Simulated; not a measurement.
# GaH4+ (singlet): correlated methods under varied settings

What do other methods and options give for GaH4+ (singlet) at this geometry, and how long do they take?

The runs use an electronic-structure code, Gaussian basis; the settings change from run to run.

14 further runs of the same task are left out: 3 for a known fault of the program, 5 that didn't finish, 6 set aside as unsound or not needed.

## (1) The system

The geometry is a PBE0/def2-TZVP stationary point (not a proven minimum). No spin-orbit coupling is included. The filled d shell of Ga may be among the frozen orbitals whatever the setting's name suggests; the logs give the count.

5 atoms, charge 1, spin multiplicity 1.

Atoms are counted from 1 here; the program's logs count them from 0.

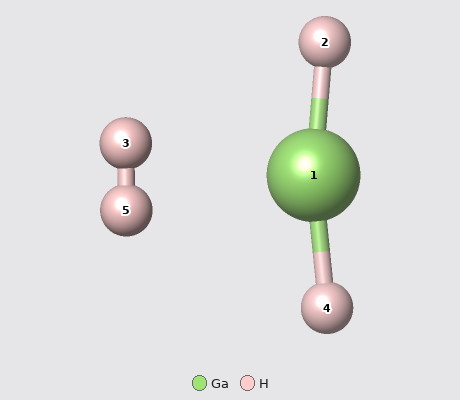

The structure; gallium green, hydrogen pink; atoms are numbered from 1 in the order of the file.

## (2) NEVPT2(2,6)/STO-3G

File in.yaml:

```yaml
crystal:
  periodic: [false, false, false]
  atoms:
    - {symbol: Ga, position_ang: [0.000000, 0.000000, -0.055194]}
    - {symbol: H, position_ang: [0.000000, 1.520673, -0.197915]}
    - {symbol: H, position_ang: [0.000000, 0.382522, 2.106890]}
    - {symbol: H, position_ang: [0.000000, -1.520673, -0.197915]}
    - {symbol: H, position_ang: [0.000000, -0.382522, 2.106890]}
basis:
  gaussian: {orbitals: STO-3G}
total_charge: 1
correlation: {method: sc_nevpt2, electrons: outside_noble_gas, active_space: {window: {electrons: 2, orbitals: 6}}}
scf: {lower_state_search: light}
```

On the command line:

```
dft run in.yaml --threads 1 --pin off --events-out ev --progress --plain --max-ram 2393MiB
```

What it wrote:

```text
Functional definition: HF
  name "HF"
  cite "Fock, Z. Phys. 61, 126 (1930) doi:10.1007/BF01340294"
  parent pbe
  exchange = exact_x
  correlation = 0
225 factors; integrals over basis functions are off by at most 8.2e-5 eV
mean field evaluation 1: about -51780.3998 eV, gradient 9.2e0 eV
mean field evaluation 2: about -51780.3927 eV, gradient 9.2e0 eV
mean field evaluation 4: about -51780.8520 eV, gradient 4.1e-1 eV
mean field evaluation 8: about -51780.8534 eV, gradient 1.7e-6 eV
mean field -51780.85342195 eV, -1902.9112649335 hartree, gradient 4.7e-6 eV, S^2 0.000000; 0 other end points of the search recorded, 0 dependent functions left out
reference -51780.85342195 eV, -1902.9112649335 hartree; 17, 17 occupied and 5, 5 virtual orbitals, 225 factors
state -51781.41094804 eV, -1902.9317536394 hartree
state -51781.41094804 eV, -1902.9317536394 hartree; corrected -51781.84801181 eV, -1902.9478154367 hartree
state -51781.23692195 eV, -1902.9253582988 hartree
state -51781.23692195 eV, -1902.9253582988 hartree; corrected -51781.77523083 eV, -1902.9451407851 hartree
state -51781.41094804 eV, -1902.9317536394 hartree; corrected -51781.84801181 eV, -1902.9478154367 hartree
1 active orbitals were swapped for others, from the solution at -51781.23622418 eV, -1902.9253326562 hartree to that at -51781.41087210 eV, -1902.9317508487 hartree; typed "places" are swapped only where nearly empty or full, and so, without "given_window_search", are "orbital_numbers", "shells" and a window whose orbitals a file names under [Active]
Total energy: -51781.84801181 eV, -1902.9478154367 hartree
```

Wall time 0.51 s (1 thread of Arm Neoverse V2, shared host).

From the report: 14 determinants; active occupations 1.97, 0.02, 0.00, 0.00, 0.00, 0.00.

## (3) CCSD(T) on UHF/6-31G

Edit in.yaml of step 2 so:

```diff
@@ -9,5 +9,5 @@
 basis:
-  gaussian: {orbitals: STO-3G}
+  gaussian: {orbitals: 6-31G}
 total_charge: 1
-correlation: {method: sc_nevpt2, electrons: outside_noble_gas, active_space: {window: {electrons: 2, orbitals: 6}}}
-scf: {lower_state_search: light}
+magnetization: {spin_polarized: true, initial_magnetization: 0}
+correlation: {method: ccsd_t, electrons: outside_noble_gas, diis_vectors: 2}
```

Same command.

What it wrote, shortened:

```text
Functional definition: HF
  name "HF"
  cite "Fock, Z. Phys. 61, 126 (1930) doi:10.1007/BF01340294"
  parent pbe
[...]
381 factors; integrals over basis functions are off by at most 1.2e-3 eV
[...]
mean field -52379.47119963 eV, -1924.9100625056 hartree, gradient 2.2e-6 eV, S^2 0.000000; 1 other end points of the search recorded, 0 dependent functions left out
14 core orbitals not correlated: weight in the atoms' cores, before any rotation towards them, 0.992 or more for the frozen orbitals, at most 0.003 for the correlated occupied ones
reference -52379.47119963 eV, -1924.9100625056 hartree; 3, 3 occupied and 20, 20 virtual orbitals, 381 factors
second order -1.33647025 eV of doubles, -0.00000000 eV of singles
cycle   1  -1.69836497 eV  change   -3.6e-1 eV  update   4.9e-2
[...]
cycle  10  -1.89046309 eV  change    3.2e-6 eV  update   2.5e-6
perturbative correction -0.01354845 eV, -0.0004978965 hartree
Total energy: -52381.37521117 eV, -1924.9800336392 hartree
```

Run time: 0.51 s. Hardware: 1 thread of Arm Neoverse V2, shared host.

From the report: ⟨S²⟩ of the determinant 0.000 (pure singlet: 0.00); correlation -1.9040 eV; T1 0.009; largest double amplitude 0.09.

## (4) BCCD/def2-SVP

Edit in.yaml of step 3 so:

```diff
@@ -9,5 +9,6 @@
 basis:
-  gaussian: {orbitals: 6-31G}
+  gaussian: {orbitals: def2-SVP, fitting: {mean_field: def2-universal-jkfit}}
 total_charge: 1
 magnetization: {spin_polarized: true, initial_magnetization: 0}
-correlation: {method: ccsd_t, electrons: outside_noble_gas, diis_vectors: 2}
+hamiltonian: {xc: {name: PBE}}
+correlation: {method: bccd, electrons: outside_noble_gas}
```

Launched as before.

What it wrote, shortened:

```text
Functional definition: PBE
  name "PBE"
  cite "Perdew, Burke & Ernzerhof, Phys. Rev. Lett. 77, 3865 (1996) doi:10.1103/PhysRevLett.77.3865"
  parent pbe
[...]
338 factors; integrals over basis functions are off by at most 3.5e-1 eV
[...]
mean field -52418.78318222 eV, -1926.3547512193 hartree, gradient 2.2e-7 eV, S^2 0.000000; 0 other end points of the search recorded, 0 dependent functions left out
14 core orbitals not correlated: weight in the atoms' cores, before any rotation towards them, 0.995 or more for the frozen orbitals, at most 0.001 for the correlated occupied ones
reference -52381.37299098 eV, -1924.9799520488 hartree; 3, 3 occupied and 35, 35 virtual orbitals, 338 factors
second order -2.23518240 eV of doubles, -0.24477689 eV of singles
cycle   1  -2.94278841 eV  change   -4.7e-1 eV  update   4.7e-2
[...]
cycle   9  -3.10850641 eV  change    4.4e-7 eV  update   1.8e-6
Total energy: -52384.48149739 eV, -1925.0941875523 hartree
```

It took 1.3 s on 1 thread of Arm Neoverse V2, shared host.

From the report: ⟨S²⟩ of the determinant 0.000 (pure singlet: 0.00); correlation -3.1085 eV; largest double amplitude 0.08.

## (5) BCCD(T)/6-31G

Edit in.yaml of step 4 so:

```diff
@@ -9,6 +9,7 @@
 basis:
-  gaussian: {orbitals: def2-SVP, fitting: {mean_field: def2-universal-jkfit}}
+  gaussian: {orbitals: 6-31G}
 total_charge: 1
 magnetization: {spin_polarized: true, initial_magnetization: 0}
-hamiltonian: {xc: {name: PBE}}
-correlation: {method: bccd, electrons: outside_noble_gas}
+hamiltonian: {xc: {name: PBE}, pseudopotentials: {relativity: scalar}}
+correlation: {method: bccd_t, electrons: valence}
+output: {forces: true}
```

Same command.

What it wrote, shortened:

```text
Functional definition: PBE
  name "PBE"
  cite "Perdew, Burke & Ernzerhof, Phys. Rev. Lett. 77, 3865 (1996) doi:10.1103/PhysRevLett.77.3865"
  parent pbe
[...]
384 factors; integrals over basis functions are off by at most 1.2e-3 eV
[...]
mean field -52829.82708565 eV, -1941.4603360547 hartree, gradient 1.5e-6 eV, S^2 0.000000; 0 other end points of the search recorded, 0 dependent functions left out
9 core orbitals not correlated: weight in the atoms' cores, before any rotation towards them, 1.000 or more for the frozen orbitals, at most 0.000 for the correlated occupied ones
reference -52793.36594302 eV, -1940.1204137774 hartree; 8, 8 occupied and 20, 20 virtual orbitals, 384 factors
second order -6.26462915 eV of doubles, -0.36929422 eV of singles
cycle   1  -6.22657111 eV  change    3.9e-1 eV  update   6.3e-2
[...]
cycle  10  -6.54697223 eV  change    2.2e-6 eV  update   8.5e-7
perturbative correction -0.08442610 eV, -0.0031026019 hartree
[...]
Total energy: -52799.99734135 eV, -1940.3641131709 hartree
Relativity: scalar
Atom 0 at     0.000000     0.000000    -0.055194 Å, force     0.000000    -0.000000    -0.440821 eV/Å
Atom 1 at     0.000000     1.520673    -0.197915 Å, force     0.000000     0.105320     0.000170 eV/Å
Atom 2 at     0.000000     0.382522     2.106890 Å, force     0.000000    -0.352489     0.220240 eV/Å
Atom 3 at     0.000000    -1.520673    -0.197915 Å, force    -0.000000    -0.105320     0.000170 eV/Å
Atom 4 at     0.000000    -0.382522     2.106890 Å, force     0.000000     0.352489     0.220240 eV/Å
Dipole moment:     0.000000    -0.000000     0.140474 e Å
```

Run time: 3.3 s. Hardware: 1 thread of Arm Neoverse V2, shared host.

From the report: ⟨S²⟩ of the determinant 0.000 (pure singlet: 0.00); correlation -6.6314 eV; largest double amplitude 0.10.

## (6) CCSD on RHF/aug-cc-pVDZ

File in.yaml:

```yaml
crystal:
  periodic: [false, false, false]
  atoms:
    - {symbol: Ga, position_ang: [0.000000, 0.000000, -0.055194]}
    - {symbol: H, position_ang: [0.000000, 1.520673, -0.197915]}
    - {symbol: H, position_ang: [0.000000, 0.382522, 2.106890]}
    - {symbol: H, position_ang: [0.000000, -1.520673, -0.197915]}
    - {symbol: H, position_ang: [0.000000, -0.382522, 2.106890]}
basis:
  gaussian: {orbitals: aug-cc-pVDZ, fitting: {mean_field: def2-universal-jkfit}}
total_charge: 1
magnetization: {spin_polarized: false}
correlation: {method: ccsd, electrons: outside_noble_gas, diis_vectors: 1}
```

Launched as before.

What it wrote, shortened:

```text
Functional definition: HF
  name "HF"
  cite "Fock, Z. Phys. 61, 126 (1930) doi:10.1007/BF01340294"
  parent pbe
[...]
338 factors; integrals over basis functions are off by at most 3.5e-1 eV
[...]
mean field -52387.94270577 eV, -1925.2213846141 hartree, gradient 8.7e-7 eV, S^2 0.000000; 0 other end points of the search recorded, 0 dependent functions left out
14 core orbitals not correlated: weight in the atoms' cores, before any rotation towards them, 0.997 or more for the frozen orbitals, at most 0.001 for the correlated occupied ones
reference -52387.94270577 eV, -1925.2213846141 hartree; 3, 3 occupied and 55, 55 virtual orbitals, 338 factors
second order -2.18647707 eV of doubles, -0.00000000 eV of singles
cycle   1  -2.67469678 eV  change   -4.9e-1 eV  update   5.1e-2
[...]
cycle  11  -2.87687893 eV  change    2.8e-6 eV  update   1.5e-6
Total energy: -52390.81958470 eV, -1925.3271079646 hartree
```

It took 0.45 s on 1 thread of Arm Neoverse V2, shared host.

From the report: correlation -2.8769 eV; T1 0.008; largest double amplitude 0.06.

## (7) CCSD(T) on RHF/def2-SVPD

Edit in.yaml of step 6 so:

```diff
@@ -9,5 +9,5 @@
 basis:
-  gaussian: {orbitals: aug-cc-pVDZ, fitting: {mean_field: def2-universal-jkfit}}
+  gaussian: {orbitals: def2-SVPD}
 total_charge: 1
 magnetization: {spin_polarized: false}
-correlation: {method: ccsd, electrons: outside_noble_gas, diis_vectors: 1}
+correlation: {method: ccsd_t, electrons: valence}
```

Launched as before.

What it wrote, shortened:

```text
Functional definition: HF
  name "HF"
  cite "Fock, Z. Phys. 61, 126 (1930) doi:10.1007/BF01340294"
  parent pbe
[...]
682 factors; integrals over basis functions are off by at most 1.4e-3 eV
[...]
mean field -52382.09351511 eV, -1925.0064308220 hartree, gradient 1.0e-6 eV, S^2 0.000000; 0 other end points of the search recorded, 0 dependent functions left out
9 core orbitals not correlated: weight in the atoms' cores, before any rotation towards them, 1.000 or more for the frozen orbitals, at most 0.000 for the correlated occupied ones
reference -52382.09351511 eV, -1925.0064308220 hartree; 8, 8 occupied and 53, 53 virtual orbitals, 682 factors
second order -6.27092450 eV of doubles, -0.00000000 eV of singles
cycle   1  -6.19180114 eV  change    7.9e-2 eV  update   7.6e-2
[...]
cycle   9  -6.56118618 eV  change   -6.5e-6 eV  update   4.5e-6
perturbative correction -0.16863581 eV, -0.0061972517 hartree
Total energy: -52388.82333710 eV, -1925.2537472185 hartree
```

Wall time 1.2 s (1 thread of Arm Neoverse V2, shared host).

From the report: correlation -6.7298 eV; T1 0.011; largest double amplitude 0.06.

## (8) CASCI(2,2)/6-31G*

Edit in.yaml of step 7 so:

```diff
@@ -9,5 +9,6 @@
 basis:
-  gaussian: {orbitals: def2-SVPD}
+  gaussian: {orbitals: "6-31G*"}
 total_charge: 1
-magnetization: {spin_polarized: false}
-correlation: {method: ccsd_t, electrons: valence}
+correlation: {active_space: {window: {electrons: 2, orbitals: 2}, fixed_orbitals: true, states: [{multiplicity: 1, weights: [1, 1, 1]}]}}
+scf: {lower_state_search: light}
+output: {forces: true}
```

The command is unchanged.

What it wrote, shortened:

```text
Functional definition: HF
  name "HF"
  cite "Fock, Z. Phys. 61, 126 (1930) doi:10.1007/BF01340294"
  parent pbe
[...]
745 factors; integrals over basis functions are off by at most 2.4e-7 eV
[...]
mean field -52380.84321146 eV, -1924.9604830102 hartree, gradient 5.4e-6 eV, S^2 0.000000; 0 other end points of the search recorded, 0 dependent functions left out
reference -52380.84321146 eV, -1924.9604830102 hartree; 17, 17 occupied and 26, 26 virtual orbitals, 745 factors
state -52380.84768148 eV, -1924.9606472805 hartree
state -52373.19451605 eV, -1924.6793986384 hartree
state -52362.14937652 eV, -1924.2734972476 hartree
[...]
Total energy: -52372.06385802 eV, -1924.6378477222 hartree
Atom 0 at     0.000000     0.000000    -0.055194 Å, force    -0.000000    -0.000000     0.733593 eV/Å
Atom 1 at     0.000000     1.520673    -0.197915 Å, force     0.000000     2.152595    -0.475211 eV/Å
Atom 2 at     0.000000     0.382522     2.106890 Å, force     0.000000    -0.917530     0.108415 eV/Å
Atom 3 at     0.000000    -1.520673    -0.197915 Å, force     0.000000    -2.152595    -0.475211 eV/Å
Atom 4 at     0.000000    -0.382522     2.106890 Å, force     0.000000     0.917530     0.108415 eV/Å
Dipole moment:    -0.000000     0.000000     0.126524 e Å
```

It took 0.9 s on 1 thread of Arm Neoverse V2, shared host.

From the report: 2 determinants; active occupations (of the averaged states) 1.00, 1.00.

## (9) CASCI(6,4)/6-31G

Edit in.yaml of step 8 so:

```diff
@@ -9,6 +9,5 @@
 basis:
-  gaussian: {orbitals: "6-31G*"}
+  gaussian: {orbitals: 6-31G}
 total_charge: 1
-correlation: {active_space: {window: {electrons: 2, orbitals: 2}, fixed_orbitals: true, states: [{multiplicity: 1, weights: [1, 1, 1]}]}}
-scf: {lower_state_search: light}
-output: {forces: true}
+correlation: {active_space: {window: {electrons: 6, orbitals: 4}, fixed_orbitals: true}}
+scf: {lower_state_search: off}
```

Same command.

What it wrote:

```text
Functional definition: HF
  name "HF"
  cite "Fock, Z. Phys. 61, 126 (1930) doi:10.1007/BF01340294"
  parent pbe
  exchange = exact_x
  correlation = 0
these checks for a lower state are left out or cut short: stability, starts, cluster_reference, orbital_swaps, neighbouring_geometries, increment
381 factors; integrals over basis functions are off by at most 1.2e-3 eV
mean field evaluation 1: about -52379.1332 eV, gradient 7.9e0 eV
mean field evaluation 2: about -52379.1316 eV, gradient 7.9e0 eV
mean field evaluation 4: about -52379.4701 eV, gradient 9.2e-1 eV
mean field evaluation 8: about -52379.4712 eV, gradient 9.5e-7 eV
mean field -52379.47119963 eV, -1924.9100625056 hartree, gradient 3.1e-6 eV, S^2 0.000000; 0 other end points of the search recorded, 0 dependent functions left out
reference -52379.47119963 eV, -1924.9100625056 hartree; 17, 17 occupied and 20, 20 virtual orbitals, 381 factors
state -52379.51568690 eV, -1924.9116973828 hartree
Total energy: -52379.51568690 eV, -1924.9116973828 hartree
Checks for a lower state left out: stability, starts, cluster_reference, orbital_swaps, neighbouring_geometries, increment
```

Run time: 0.24 s. Hardware: 1 thread of Arm Neoverse V2, shared host.

From the report: 6 determinants; active occupations 2.00, 2.00, 2.00, 0.00.

## (10) CCSD(T) on RHF/def2-mTZVP

Edit in.yaml of step 9 so:

```diff
@@ -9,5 +9,5 @@
 basis:
-  gaussian: {orbitals: 6-31G}
+  gaussian: {orbitals: def2-mTZVP}
 total_charge: 1
-correlation: {active_space: {window: {electrons: 6, orbitals: 4}, fixed_orbitals: true}}
-scf: {lower_state_search: off}
+magnetization: {spin_polarized: false}
+correlation: {method: ccsd_t, electrons: outside_noble_gas}
```

Same command.

What it wrote, shortened:

```text
Functional definition: HF
  name "HF"
  cite "Fock, Z. Phys. 61, 126 (1930) doi:10.1007/BF01340294"
  parent pbe
[...]
477 factors; integrals over basis functions are off by at most 1.5e-3 eV
[...]
mean field -52388.58699679 eV, -1925.2450618724 hartree, gradient 6.7e-7 eV, S^2 0.000000; 0 other end points of the search recorded, 0 dependent functions left out
14 core orbitals not correlated: weight in the atoms' cores, before any rotation towards them, 0.997 or more for the frozen orbitals, at most 0.002 for the correlated occupied ones
reference -52388.58699679 eV, -1925.2450618724 hartree; 3, 3 occupied and 31, 31 virtual orbitals, 477 factors
second order -1.64263833 eV of doubles, -0.00000000 eV of singles
cycle   1  -2.03581848 eV  change   -3.9e-1 eV  update   5.2e-2
[...]
cycle   8  -2.23460719 eV  change   -6.9e-6 eV  update   6.1e-6
perturbative correction -0.02318912 eV, -0.0008521844 hartree
Total energy: -52390.84479310 eV, -1925.3280343564 hartree
```

Run time: 0.39 s. Hardware: 1 thread of Arm Neoverse V2, shared host.

From the report: correlation -2.2578 eV; T1 0.011; largest double amplitude 0.08.

## (11) The runs in one table

```
                                          level         correlated  functions  energy (eV)    time
                             NEVPT2(2,6)/STO-3G  outside noble gas         22  -51781.8480  0.51 s
                           CCSD(T) on UHF/6-31G  outside noble gas         37  -52381.3752  0.51 s
                BCCD/def2-SVP (on PBE orbitals)  outside noble gas         52  -52384.4815   1.3 s
BCCD(T)/6-31G (on PBE orbitals, relativity set)            valence         37  -52799.9973   3.3 s
                        CCSD on RHF/aug-cc-pVDZ  outside noble gas         72  -52390.8196  0.45 s
                       CCSD(T) on RHF/def2-SVPD            valence         70  -52388.8233   1.2 s
     CASCI(2,2)/6-31G* (mean of several states)                            43  -52372.0639   0.9 s
                               CASCI(6,4)/6-31G                            37  -52379.5157  0.24 s
                      CCSD(T) on RHF/def2-mTZVP  outside noble gas         48  -52390.8448  0.39 s
```

## (12) Summary of results

| quantity | value |
| --- | --- |
| runs | 9 |
| quickest | CASCI(6,4)/6-31G, 0.24 s |
| slowest | BCCD(T)/6-31G (on PBE orbitals, relativity set), 3.3 s |

Total energies in different bases, with other cores or another treatment of relativity can't be set against each other. BCCD(T)/6-31G (on PBE orbitals, relativity set) took 14 times as long as CASCI(6,4)/6-31G; the jobs differ in more than the method.
